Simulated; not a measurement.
# Neighbours in K₂PdBr₆, shell by shell

K₂PdBr₆ (space group Fm3̄m, No. 225); a = 9.922 Å. The picture shows the structure after relaxing cell and atoms with LDA.

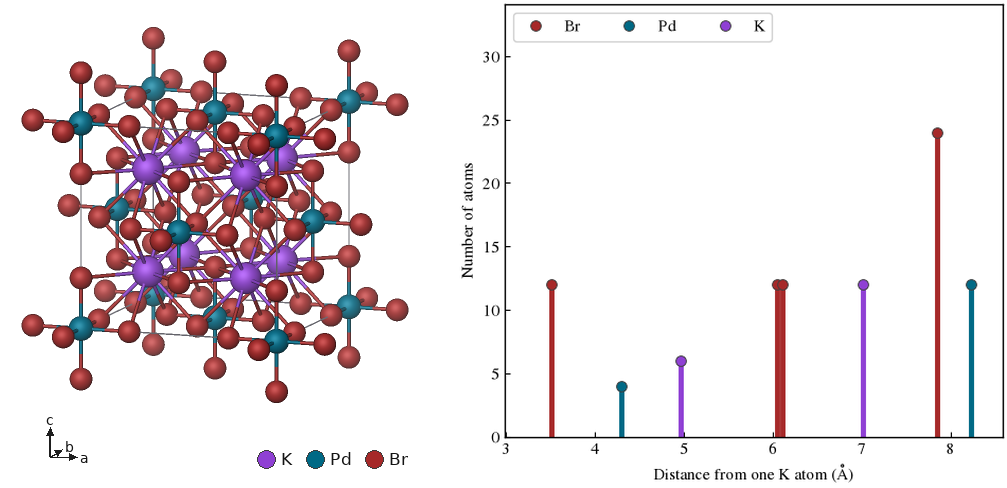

Counting outward from one K, the atoms come in shells: 12 Br at 3.51 Å, 4 Pd at 4.30 Å, 6 K at 4.96 Å and 12 Br at 6.05 Å. A pair distribution function has its peaks at these distances, each broadened by the atoms' motion. The nearest other K atoms lie 4.96 Å away, 1.41 times as far as the first shell.

| distance (Å) | element | atoms |
| --- | --- | --- |
| 3.508 | Br | 12 |
| 4.296 | Pd | 4 |
| 4.961 | K | 6 |
| 6.045 | Br | 12 |
| 6.107 | Br | 12 |
| 7.016 | K | 12 |
| 7.844 | Br | 24 |
| 8.227 | Pd | 12 |

The run says nothing on whether this crystal structure is the stable one.

Cost of the run (cell relaxation, LDA, K2PdBr6, 9 atoms, k-mesh 5×5×5, cutoff 420 eV): 19 s of wall time on 1 thread of Intel Xeon 6975P-C (Granite Rapids), shared host.
